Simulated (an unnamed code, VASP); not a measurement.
**LiBr: VASP beside the unnamed code**

One calculation is typed for both programs; each brings its own data sets and cutoff. How far apart do they land?

Calculated with the unnamed code; plane waves, with VASP 6.6.1 beside it; zone-centre phonons at LDA.

### 1. The structure

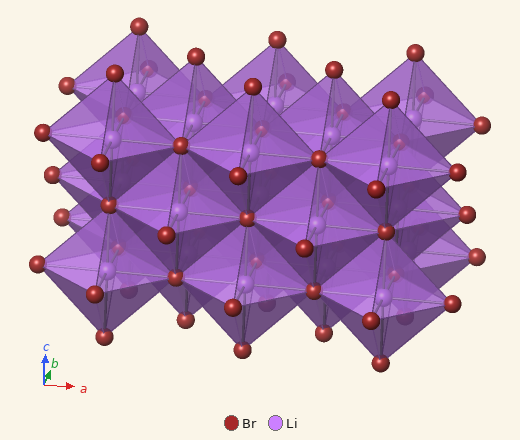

The cell as given, slightly off an axis (bromine red, lithium purple). 2×1×1 cells are drawn. This picture shows the conventional cell, with its axes. Some periodic images of atoms are drawn too.

### 2. The unnamed code: zone-centre phonons, LDA

The unnamed code runs on its default PAW (the set named soft_2) files.

Second derivatives magnify differences that forces hide, and they need a tight electronic threshold.

input.yaml

```yaml
crystal:
  lattice:
    - [0.0, 2.6544075579, 2.6544075579]
    - [2.6544075579, 0.0, 2.6544075579]
    - [2.6544075579, 2.6544075579, 0.0]
  atoms:
    - { symbol: Br, position: [0.5, 0.5, 0.5] }
    - { symbol: Li, position: [0.0, 0.0, 0.0] }
hamiltonian:
  xc: lda
  pseudopotentials: { kind: paw }
kpoints:
  mp_grid: { grid: [14, 14, 14] }
scf:
  occupations: { method: fixed }
phonons:
  method: dfpt
  qpoints: [[0, 0, 0]]
  dielectric: true
  rigid_motions: translations
```

Command:

```sh
dft run input.yaml --threads 4 --pin off --max-ram 9216MiB --backend cpu --events-out ev --progress --plain --runs-dir out
```

Numbers of over 12 decimals in the logs are rounded to 6 here.

The log of the run:

```text
Engine: dft, aarch64-unknown-linux-gnu
Pseudopotentials: kind: paw
Pseudopotential: Br, paw, valence charge 7, recommended cutoff 420 eV (normal), Br.paw
Pseudopotential: Li, paw, valence charge 3, recommended cutoff 420 eV (normal), Li.paw
Functional definition: SPW92
  exchange = slater_x
  correlation = pw_c
Crystal: 2 atoms, lattice volume = 37.405 Å³
Basis set: ecut = 420 eV, 725 PW (Γ), exchange–correlation on 54×54×54 points (8 copies of the dense FFT grid, shifted against one another)
Bands: 9, of which v1, the nominal top of the filled ones, is band 5 counted from 1 (4 counted from 0)
Symmetry: 48 space group operations
k-points: 244 of 2744 (irreducible under 8 space group operations, time reversal used)
Non-local potential: Br, projectors of the file, l = 0: 2, l = 1: 2, l = 2: 2
Non-local potential: Li, projectors of the file, l = 0: 3, l = 1: 2, l = 2: 1
PAW form: soft (Blöchl's): semilocal exchange-correlation on the pseudo side does not see the compensation charge
PAW frozen core: Br, regenerated for the run's functional, and the local potential with it (the file was generated under x = pbe(κ = 0.804, μ = 0.219515), c = pbe(β = 0.066725))
PAW one-centre angular grid: Br, 110 points (default); XC on 64 Gauss nodes
PAW one-centre angular grid: Li, 110 points (default); XC on 64 Gauss nodes
Initial density: superposition of atomic densities (neutral atoms: chi_scale 0, normalization atom), corrected by the library's trained network
Initial wavefunctions: pseudopotential atomic-orbital guess
Functional: x = slater, c = lda
SCF iter   1: F=—  HF=-2898.681570 eV  |F-HF|=—  |Δ(HF+E_count)|=         —  Δρ=5.13e-3  dr2=4.25e-3  ethr=1.77e-3  ⟨swp⟩=5.0  Hψ=13140  notcnv=0  defer=441
preconditioner: auto → none  [insulator: Δε(μ)=5.147 eV  Ē_g=13.289 eV  n_scr=8 (ndim 8)  ℏωp=17.2 eV  f_vac=0.000  ε∞_Penn≈2.7]
SCF iter   2: F=—  HF=-2898.677402 eV  |F-HF|=—  |Δ(HF+E_count)|=   4.17e-3  Δρ=2.32e-3  dr2=9.31e-4  ethr=4.25e-5  ⟨swp⟩=2.0  Hψ=5828  notcnv=0  defer=479
SCF iter   3: F=—  HF=-2898.676584 eV  |F-HF|=—  |Δ(HF+E_count)|=   8.18e-4  Δρ=1.58e-4  dr2=4.58e-6  ethr=9.31e-6  ⟨swp⟩=2.0  Hψ=3842  notcnv=0  defer=475
SCF iter   4: F=—  HF=-2898.676585 eV  |F-HF|=—  |Δ(HF+E_count)|=   4.43e-7  Δρ=2.27e-5  dr2=3.35e-7  ethr=4.58e-8  ⟨swp⟩=2.3  Hψ=3235  notcnv=0  defer=235
SCF iter   5: F=—  HF=-2898.676584 eV  |F-HF|=—  |Δ(HF+E_count)|=   3.69e-7  Δρ=5.81e-6  dr2=3.69e-9  ethr=3.35e-9  ⟨swp⟩=2.0  Hψ=3129  notcnv=0  defer=61
SCF iter   6: F=—  HF=-2898.676584 eV  |F-HF|=—  |Δ(HF+E_count)|=  4.94e-10  Δρ=1.24e-6  dr2=1.55e-10  ethr=3.69e-11  ⟨swp⟩=2.2  Hψ=2796  notcnv=0  defer=61
SCF iter   7: F=-2898.676584 eV  HF=-2898.676584 eV  |F-HF|=0.00e0  |Δ(HF+E_count)|=  8.19e-12  Δρ=2.48e-8  dr2=1.15e-13  ethr=1.00e-12  ⟨swp⟩=8.3  Hψ=12883  notcnv=0
SCF 1 converged in 7 iterations: F = -2898.676584 eV  dr2 = 1.15e-13
  greatest PAW one-centre occupation: 1.000 electrons in one spin orbital (limit 2), on the Li atom at site 1 (counted from 0), in its partial waves of l = 0
NSCF: frozen V_eff on 2 k-points
DFPT response loops at Γ: preconditioner auto → none (the input reference at scf.mixing.eps_inf says where Resta's filter doesn't serve); β = 0.50; Broyden in place of MSR1
SCF converged after 7 iterations
Free energy (F): -2898.676584 eV
Harris-Foulkes:  -2898.676584 eV  (|F-HF|=0.00e0)
Internal energy: -2898.676584 eV  (E = F + TS)
E sigma→0 (E₀):  -2898.676584 eV
Fermi energy:    2.788245 eV
--- Per-component energies (eV) ---
  E_band       = -94.653708
  E_kinetic    = 157.240509
  E_local      = -293.183732  (includes V_loc(G=0)·N_el)
  E_nonlocal   = 38.987850
  E_hartree    = 73.128028
  E_xc         = -273.162344
  E_vxc        = -120.353583  (∫ρ·V_xc dr)
  E_paw        = -2179.177914  (= ΣΔE_a)
  E_vpaw       = -23.600802  (= ΣTr[D̂ρ^β])
  E_aug_tail   = -0.000004  (compensation charges beyond the density's cutoff)
  E_ewald      = -422.715489
  E_core_change = 0.206511  (= ΣΔE_core)
  E_smearing   = -0.000000  (= −TS)
  E_closure    = 0.000000  (closes the sum)
  Σ components = -2898.676584   (vs F -2898.676584, Δ=0.00e0)
--- Band table (eV; the first three rows and the last of 244) ---
  k-point 0: bands = ["-40.4078", "-11.1125", "2.7792", "2.7792", "2.7792", "7.9329", "13.2418", "13.2418", "13.2418"]
  k-point 1: bands = ["-40.4077", "-11.0856", "2.5246", "2.7615", "2.7615", "8.1507", "12.8764", "13.2692", "13.2692"]
  k-point 2: bands = ["-40.4073", "-11.0086", "1.9062", "2.7131", "2.7131", "8.5820", "12.4242", "12.9404", "12.9404"]
  k-point 243: bands = ["-40.4049", "-10.2456", "-0.0458", "0.3970", "1.4062", "10.5922", "11.7464", "11.8113", "12.9618"]
--- Phonons (Γ-DFPT): 2 representative perturbations + reference, on 244 of 2744 k-points (Σ response iterations 7) ---
  k mesh reduced under 8 symmetry operations, with k and −k counted as one. Each operation leaves every solved perturbation unchanged. A smaller set is not considered because the run solves the response to a homogeneous field
  ASR residual: 3.009e-5 → 0.000e0 eV/Å²; symmetrization residual: 1.918e-7 eV/Å²
  ASR residual per site (eV/Å²): 3.01e-5 5.02e-6
  Γ frequencies (cm⁻¹): 0.00 0.00 0.00 196.46 196.46 196.46
  ε∞ (high-frequency dielectric tensor):
        3.691012    -0.000000     0.000000
        0.000000     3.691012    -0.000000
       -0.000000     0.000000     3.691012
  ε⁰ (static dielectric tensor: ions relaxed, cell fixed):
       11.532510     0.000000    -0.000000
        0.000000    11.532510     0.000000
       -0.000000     0.000000    11.532510
  ε⁰ − ε∞ (ionic part):
        7.841498     0.000000    -0.000000
        0.000000     7.841498     0.000000
       -0.000000     0.000000     7.841498
  softest optical mode at Γ: 196.46 cm⁻¹; the repairs (sum rule, projections) moved no ω² at Γ by more than (0.49 cm⁻¹)²
  Born effective charges Z* (e; rows j = field, columns β = displacement):
    site 0:
        -1.21208   -0.00000    0.00000
         0.00000   -1.21208    0.00000
         0.00000    0.00000   -1.21208
    site 1:
         1.21208    0.00000   -0.00000
        -0.00000    1.21208    0.00000
         0.00000   -0.00000    1.21208
  Z* charge neutrality: 1.517e-6 e pre-enforcement
  k-mesh period / interband length: 52.6 Å / 1.66 Å = 31.69 at k = (0.0000, 0.0000, -0.5000), direct gap 5.721 eV — 14 or more, which is no proof of convergence
  optical modes at Γ without the LO–TO term, one row a degenerate level:
      ω (cm⁻¹)  modes    IR ((D/Å)²/amu)
        196.46      3            15.9243
  optical modes at Γ + LO–TO along q̂ = [1.0000, 0.0000, 0.0000]:
      ω (cm⁻¹)  modes    IR ((D/Å)²/amu)
        196.46      2            10.6162
        347.27      1             5.3081
  optical modes at Γ + LO–TO along q̂ = [0.0000, 1.0000, 0.0000]:
      ω (cm⁻¹)  modes    IR ((D/Å)²/amu)
        196.46      2            10.6162
        347.27      1             5.3081
  optical modes at Γ + LO–TO along q̂ = [0.0000, 0.0000, 1.0000]:
      ω (cm⁻¹)  modes    IR ((D/Å)²/amu)
        196.46      2            10.6162
        347.27      1             5.3081
--- Phonons (arbitrary-q DFPT): 1 explicit q-point ---
  q = [0, 0, 0] (of the zone-centre solve; hermiticity 4.23e-7, symmetrization 9.46e-14): -0.00 -0.00 0.00 196.46 196.46 196.46
  sum rule: each row above includes the acoustic sum rule's correction from the zone centre's row sums; it moved no ω² by more than (0.44 cm⁻¹)²
```

It took 9.9 s on 4 threads of Arm Neoverse V1, shared host; peak memory 0.54 GiB.

(Continued in part 2 of 2.)

[Lines on the potential files, build, host, timing and source positions are cut from VASP's logs without a mark.]

[Logs are printed without paths, hosts, clocks, repeated set-up lines and the standing remarks that a program may print on its own settings, such as how far it seeks lower states.]

[Hosts, paths, dates, database ids (printed as entryN), source tags and the programs' standing remarks are cut or masked in the printed files.]
